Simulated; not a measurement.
# Relaxation around Y on the Mg site in MgO

Y on the Mg site in MgO, a crystal with space group Fm3̄m: neutral, in a supercell of 54 atoms whose total spin moment was set to 1 μB. The atoms were relaxed with r²SCAN.

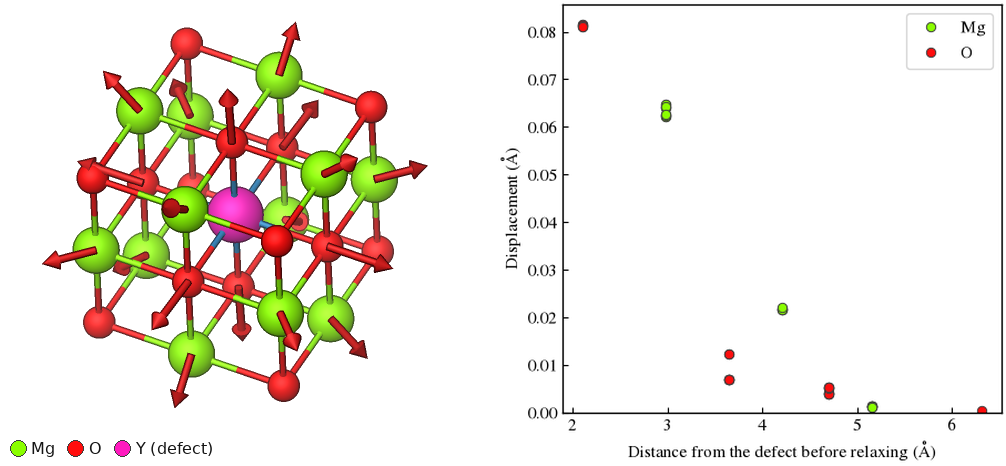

Left: the surroundings of the defect before relaxing, with arrows 18 times as long as the displacements. Right: how far each other atom moves.

The nearest neighbours of the Y atom are six O. Their distance from it grows from 2.10 to 2.18 Å on average. The largest displacement of another atom is 0.08 Å; beyond 4.5 Å, half the shortest distance between a defect and its periodic image, no atom moves by more than 0.01 Å.

Run time: 1.7 min on 4 threads of Arm Neoverse V2, shared host (relaxation of atoms, r2SCAN, spin-polarised, YMg26O27, 54 atoms, k-mesh 1×1×1, cutoff 500 eV).
